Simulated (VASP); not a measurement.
# Density of states of SrO

SrO, cubic, space group Fm3̄m (No. 225), with a = 5.160 Å. A PBE calculation by VASP (11 × 11 × 11 k-points). The curves are smoothed (Gaussian, σ = 0.1 eV). Projections count the spheres around the atoms, so they don't add up to the total; percentages are shares of the projected part. Zero is the top of the valence band.

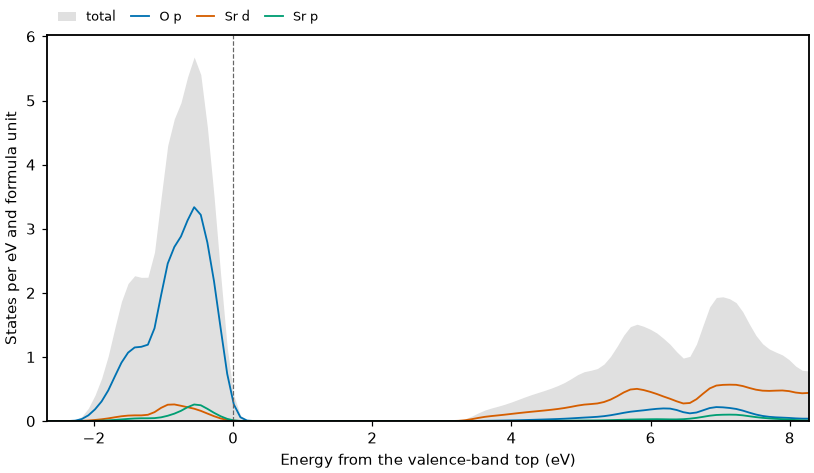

**Where in the plot is the highest peak of filled states, and what makes it?** Near −0.6 eV; mainly O p (88 %).

**How wide is the gap?** About 3.3 eV.

**Which shell makes up most of the top of the valence band?** Mainly O p (89 %), counted over the uppermost 1 eV.

PBE as a rule gives too small a gap.

Measured cost: 19 s on 2 MPI ranks of AMD EPYC 7R43 (Zen 3), shared host (VASP, SCF and DOS, PBE+D3(BJ), SrO, 2 atoms, k-mesh 11×11×11, cutoff 520 eV).
